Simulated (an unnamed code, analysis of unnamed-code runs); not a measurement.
# H_i (bond centre, by N) (+1) in a 54-atom cell of GaN (F-43m), part 2 of 2

How does the lattice of GaN (F-43m) respond to H_i (bond centre, by N) at charge +1, and which states lie at the filling edge? The model is a cell of 54 host atoms with 1 H put in.

unnamed code; plane-wave PAW DFT, PBE; relaxation and single points of a defect supercell at fixed charge in a uniform background.

So far: Starting point; Geometry, PBE.

## (2) Geometry, PBE (continued)

Level of this step: plane-wave PAW DFT, PBE; relaxation of all atoms of a defect supercell at fixed charge in a uniform background; PAW set soft_1 (unnamed code).

Relaxation path (22 of 23):

```tsv
step	energy less that of the first step (eV)	largest force component (eV/Å)
1	0.0000	18.7768
2	-5.0418	8.0691
3	-7.2847	3.0713
4	-8.0775	0.9350
5	-8.1287	0.1203
6	-8.1322	0.0151
7	-8.1322	0.0129
8	-8.1322	0.0136
9	-8.1323	0.0141
10	-8.1323	0.0266
11	-8.1324	0.0504
13	-8.1325	0.0087
14	-8.1325	0.0126
15	-8.1326	0.0294
16	-8.1334	0.0214
17	-8.1347	0.0809
18	-8.1363	0.1318
19	-8.1395	0.0614
20	-8.1432	0.0376
21	-8.1433	0.0305
22	-8.1433	0.0024
23	-8.1433	0.0024
```

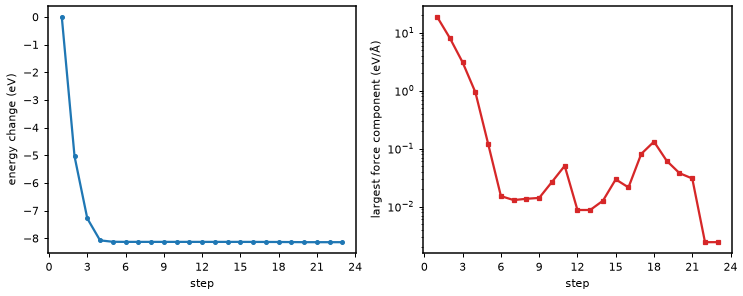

Energy and largest force along the relaxation.

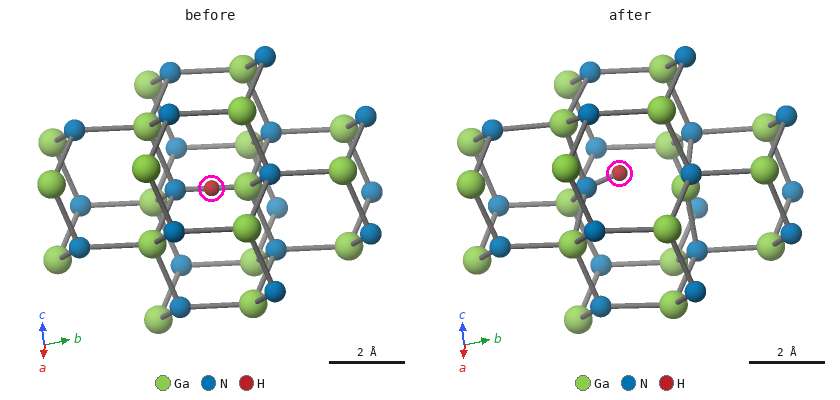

Before and after: the atoms that start within 5 Å of the centre. H55, which moves most, is ringed if it is among them.

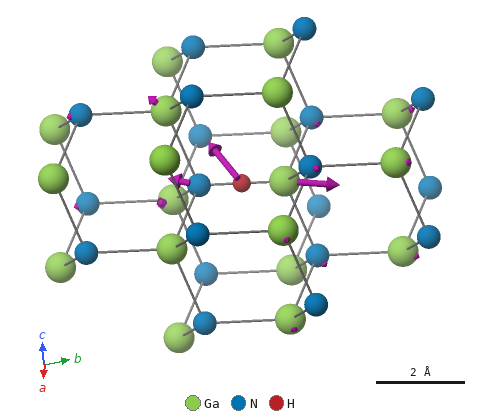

Displacements in the relaxation from the typed sites near the centre, exaggerated, the mean shift taken out; the longest in the cell stands for 0.62 Å.

The atoms that moved most (Å, from the sites as typed, ahead of the random displacement, the mean shift of all atoms taken out):

```tsv
atom	dx	dy	dz	length
H55	0.036	-0.036	-0.618	0.621
Ga33	0.244	-0.244	0.332	0.479
N28	-0.106	0.106	-0.209	0.257
Ga29	0.021	0.093	-0.085	0.128
Ga27	-0.093	-0.021	-0.085	0.128
Ga3	0.045	-0.045	0.021	0.068
N32	-0.016	-0.022	0.048	0.055
N34	0.022	0.016	0.048	0.055
```

The largest force component ends at 0.0024 eV/Å, within the tolerance of 0.01 eV/Å. The energy fell by 8.14 eV, counted from the randomly displaced start.

Neighbours of H55 at the end:

```tsv
atom	distance (Å)
N28	1.018
Ga33	1.875
Ga29	2.247
Ga27	2.247
N16	2.361
Ga45	2.748
N12	2.841
N10	2.841
```

## (3) Single point

Defect states can disperse in a cell of this size, so the energy is taken again at a 2×2×2 shifted mesh, on the relaxed structure. This run also reports how far each state near the gap is spread.

The sampling is now a 2×2×2 shifted mesh.

qp1.point/input.yaml

```yaml
crystal:
  checkpoint: "../qp1.relax_smeared.run"
  host: checkpoint
total_charge: 1
basis:
  ecutwfc: 420
  xc_grid: 2
hamiltonian:
  xc: pbe
  pseudopotentials: { kind: paw, paw: { folder: soft_1 } }
kpoints:
  mp_grid: { grid: [2, 2, 2], shift: [0.5, 0.5, 0.5] }
scf:
  occupations: { method: fermi_dirac, width: 0.01 }
  max_iter: 80
output:
  forces: true
  eigenvalues: true
  charged_corrections:
    epsilon: 6.0
    static_epsilon: 10.56
    defect_position: [0.375, 0.541667, 0.375]
  eigenstates: { localisation: true }
  populations: true
  band_densities: [{ bands: [v1, v1] }, { bands: [c1, c1] }]
  write_density: true
  write_potential: true
  volumetric_format: npy
checkpoint:
  read: "../qp1.relax_smeared.run"
  write: "../qp1.point.run"
  compress: false
  write_wavefunctions: false
  write_every: 100000
```

Launch:

```bash
dft run input.yaml --threads 4 --pin off --max-ram 7536MiB --backend cpu --events-out ev --progress --plain --runs-dir out
```

Numbers of over 12 decimals in the logs are rounded to 6 here.

The program printed:

```text
[...]
Warning: the atoms were moved onto the symmetric positions of the space group found under crystal.symmetry.tolerance 1.0e-5 (fractional; [...]
Warning: crystal.symmetry: narrowed to the stabiliser of the k-point mesh — unitary ops 2 → 1; [...]
Warning: checkpoint.read: the run can stay near the saved state's solution: 1 site(s) moved relative to the saved geometry (max |Δs| = 1.269e-6 fractional); [...]
crystal.checkpoint: the structure is that of <dir>, a `relax` run, at its step 23: its result, under pbe at a charge of 1 e; 55 atoms read, 0 with a starting moment; crystal.structure_sha256 for this input is
[...]
Crystal: 55 atoms, lattice volume = 635.339 Å³
Basis set: ecut = 420 eV, 12387 PW (Γ), exchange–correlation on 144×144×144 points (8 copies of the dense FFT grid, shifted against one another)
Bands: 298, of which v1, the nominal top of the filled ones, is band 243 counted from 1 (242 counted from 0)
Symmetry: 1 space group operations
k-points: 4 of 8 (time reversal used)
[...]
SCF iter   9: F=-112558.789021 eV  HF=-112558.789021 eV  |F-HF|=1.87e-8  |Δ(HF+E_count)|=   7.47e-8  Δρ=1.64e-6  dr2=1.18e-8  ethr=1.71e-11  ⟨swp⟩=7.5  Hψ=7094  notcnv=0
SCF 1 converged in 9 iterations: F = -112558.789021 eV  dr2 = 1.18e-8
[...]
SCF converged after 9 iterations
Free energy (F): -112558.789021 eV
[...]
Internal energy: -112558.789021 eV  (E = F + TS)
E sigma→0 (E₀):  -112558.789021 eV
Fermi energy:    10.296181 eV
[...]
--- Forces (eV/Å), atoms counted from 1 ---
  atom   1  Ga    -0.00249128     0.00645482    -0.00063286
  atom   2  N     -0.01645429    -0.00404551     0.00633532
  [... 12 atoms left out ...]
  atom  15  Ga     0.02178823     0.03635225     0.02395532
  atom  16  N      0.07710800    -0.07801966    -0.16187703
  [... 10 atoms left out ...]
  atom  27  Ga    -0.00475724    -0.03272592     0.00298265
  atom  28  N     -0.24168009     0.23782788     0.14122866
  atom  29  Ga     0.03151539     0.00461306     0.00239656
  [... 2 atoms left out ...]
  atom  32  N     -0.13036561    -0.04102883     0.01253556
  atom  33  Ga    -0.04511661     0.04389453    -0.03656482
  atom  34  N      0.04358893     0.13348508     0.01519166
  [... 10 atoms left out ...]
  atom  45  Ga     0.06892724    -0.06945207    -0.01774258
  [... 9 atoms left out ...]
  atom  55  H      0.24936034    -0.25046081     0.11773159
  max |Σ_I F_I| component: 1.21e-5 eV/Å
--- Charged-cell corrections in eV (Makov–Payne, q = +1.000 e, ε = 6.000 of the electrons, 10.560 with the ions) ---
[...]
E_corr1          = +0.403158  (monopole, q²α_M/2εL)
  F Makov-Payne    = n/a  (the rows are of the electrons' constant alone; dft place-levels tells what screens the charge)
[...]
--- Band table (eV) ---
[...]
[... further k-points left out ...]
--- Löwdin populations: 55 sites ---
  site symbol       q [e]
     0     Ga     12.2100
     1      N      5.7394
  [... 12 atoms left out ...]
    14     Ga     12.2106
    15      N      5.7356
  [... 10 atoms left out ...]
    26     Ga     12.1967
    27      N      5.6996
    28     Ga     12.1971
  [... 2 atoms left out ...]
    31      N      5.7373
    32     Ga     12.1916
    33      N      5.7373
  [... 10 atoms left out ...]
    44     Ga     12.1963
  [... 9 atoms left out ...]
    54      H      0.7524
  spilling = 0.001444 (of n_electrons = 486.000000)
--- Band densities, each state counted as filled ---
  window                                       electrons  max residual (eV)  cut levels
  bands: [v1, v1]                               2.000000            7.7e-10           0
  bands: [c1, c1]                               2.000000             2.8e-4           0
```

Wall time 96 s (4 threads of Arm Neoverse V1, shared host); peak memory 3.6 GiB; 6.2 min of CPU time.

Under PBE at a 2×2×2 shifted mesh the largest force component on this structure is 0.25 eV/Å, so it isn't at rest in these settings.

States next to the filling edge at the first k-point, on the run's own zero (eigenstates.tsv). The participation number counts the atoms that a state is spread over, of 55; bands count from 0.

```tsv
spin	band	energy (eV)	occupation	participation	largest share on	share
both	237	8.500	2.00	32.6	N52	0.05
both	238	8.524	2.00	32.7	N52	0.05
both	239	8.708	2.00	34.8	N42	0.04
both	240	8.730	2.00	36.2	N2	0.04
both	241	9.138	2.00	30.9	N48	0.05
both	242	9.162	2.00	33.4	N38	0.04
both	243	11.430	0.00	52.8	N16	0.03
both	244	12.742	0.00	13.7	Ga33	0.20
both	245	13.002	0.00	37.9	Ga33	0.08
both	246	13.300	0.00	48.7	Ga33	0.03
both	247	13.446	0.00	50.5	Ga7	0.03
```

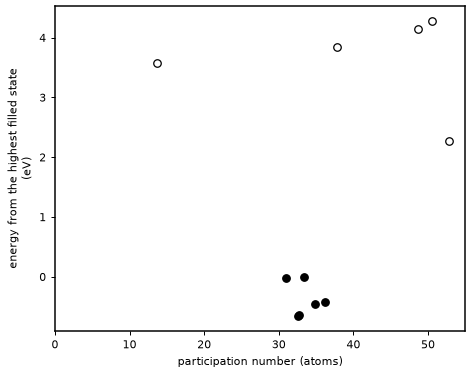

States next to the filling edge at the first k-point: energy against spread. Filled marks are occupied, open marks empty.

Under PBE at the first k-point of a 2×2×2 shifted mesh, the highest filled state is spread over 33 of 55 atoms, and the lowest empty one, 2.27 eV above it, is spread over 53 of 55 atoms.

Löwdin populations of the atoms near the centre, and their excess over far atoms of the same element, which can also hold differences between inequivalent host sites (the log counts sites from 0):

```tsv
atom	distance from the centre (Å)	electrons	excess
H55	0.61	0.752	-
N28	1.22	5.700	-0.041
Ga33	1.47	12.192	-0.019
N16	2.47	5.736	-0.005
Ga45	2.48	12.196	-0.014
N32	2.53	5.737	-0.004
N34	2.54	5.737	-0.004
Ga27	2.59	12.197	-0.014
```

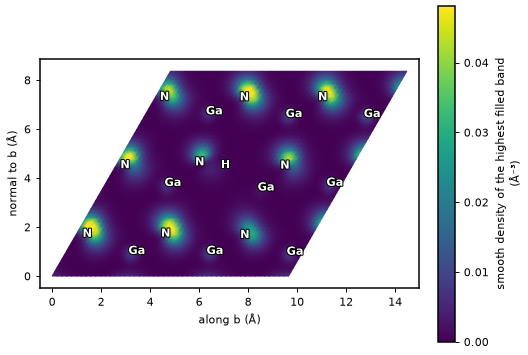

Smooth density of the highest filled band in the bc plane at fractional x = 0.375, through the centre, with atoms of Ga and N and H within 0.45 Å of it.

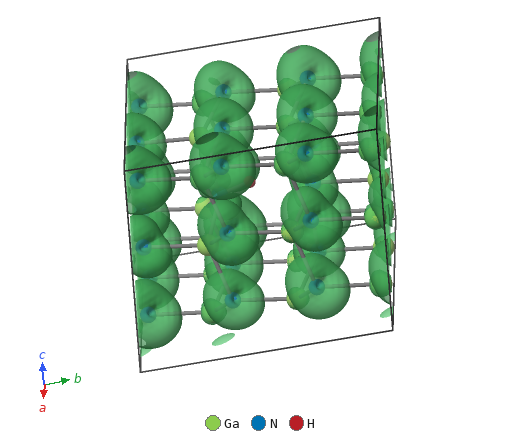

Surface of smooth density of the highest filled band = 0.0068 Å⁻³, which holds about 70 % of the integral of its size.

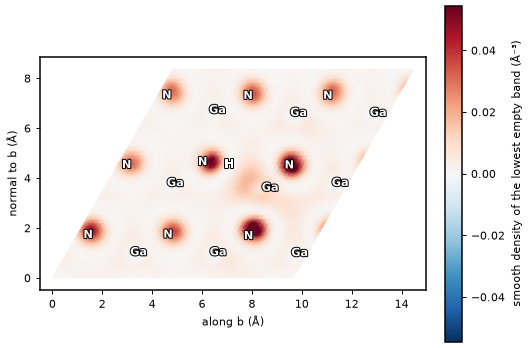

Smooth density of the lowest empty band in the bc plane at fractional x = 0.375, through the centre, with atoms of Ga and N and H within 0.45 Å of it.

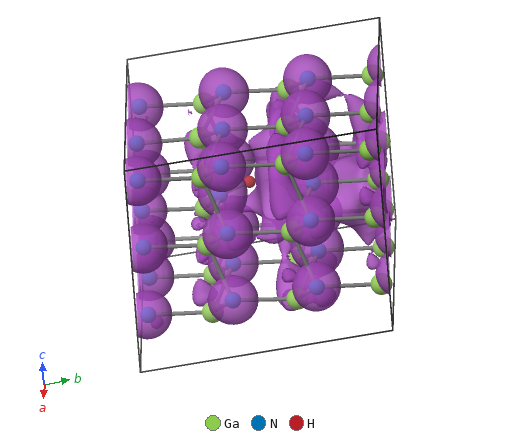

Surfaces of smooth density of the lowest empty band = ±0.0048 Å⁻³, which hold about 50 % of the integral of its size. The two colours are the two signs.

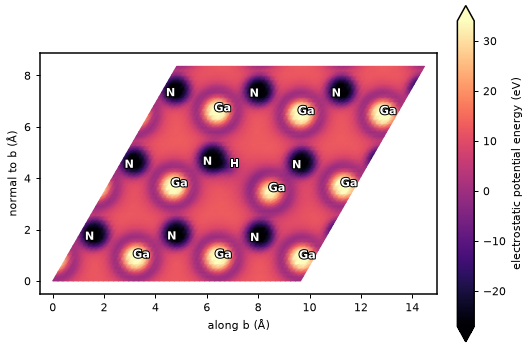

Electrostatic potential energy in the bc plane at fractional x = 0.375, through the centre, with atoms of Ga and N and H within 0.45 Å of it. With pseudopotentials it is smooth inside the atoms' cores, unlike the true potential.

From the caveats of place-levels on the PBE run of this state at a 2×2×2 shifted mesh, each cut to its opening words:

- charge +1: it parts from the run at its places by a charge that spreads by about 2.6 Å along one vector (1.4 Å or more is wide), by its potential at epsilon 6, taken for [...]
- charge +1: its displacements don't fall off away from the defect: farther atoms stand 0.013 Å off the host's places

## (4) Results

* charge: +1
* total moment: none, the run has no spin polarisation
* energy gained in the first finished relaxation of this state as set up: 8.14 eV, from the start as set up
* largest displacement from the places given at the start: 0.62 Å
* neighbours of H55: N 1.02, Ga 1.87, Ga 2.25, Ga 2.25, N 2.36, Ga 2.75 Å
* highest filled state at the first k-point: spread over 33 of 55 atoms
* lowest empty state at the first k-point: 2.27 eV above it, spread over 53 of 55 atoms

**Reading.** At charge +1 the cell relaxes by 8.14 eV from its start (a figure that depends in part on that start) in its first finished relaxation; after the last one (PBE) atoms stand up to 0.62 Å from the places given at the start; at the first k-point the highest filled state is spread over 33 of 55 atoms and the lowest empty one lies 2.27 eV above it. place-levels (PBE) holds charge +1 at 0 μB, and puts (+1/0) at 1.55 eV (with band filling) above the valence top, with a gap of 1.54 eV. The energy fell by 8.143 eV from the randomly displaced start; against the sites as typed, H55 ends farthest off, by 0.62 Å, once the mean shift is taken out. H55 ends 0.61 Å from where it was put, so the defect's name tells the start alone. Against a neutral run at the same places, place-levels reads the difference in charge as wide (2.65 Å where it is widest against the cell, wide from 1.36 Å); the carrier so read can be that of either run. What this leaves open: PBE makes the gap too small and tends to spread out bound carriers; force components of up to 0.25 eV/Å remain in a run at the final settings.

[Logs are printed without paths, hosts, clocks, repeated set-up lines and the standing remarks that a program may print on its own settings, such as how far it seeks lower states.]

[Hosts, paths, dates, database ids (printed as entryN), source tags and the programs' standing remarks are cut or masked in the printed files.]

[A defect's name tells the site on which it was built; relaxed atoms can leave that site.]

[For some hosts the program warned that the k-mesh of the response run may be too coarse for force constants and the static dielectric constant; such warnings are not shown here.]
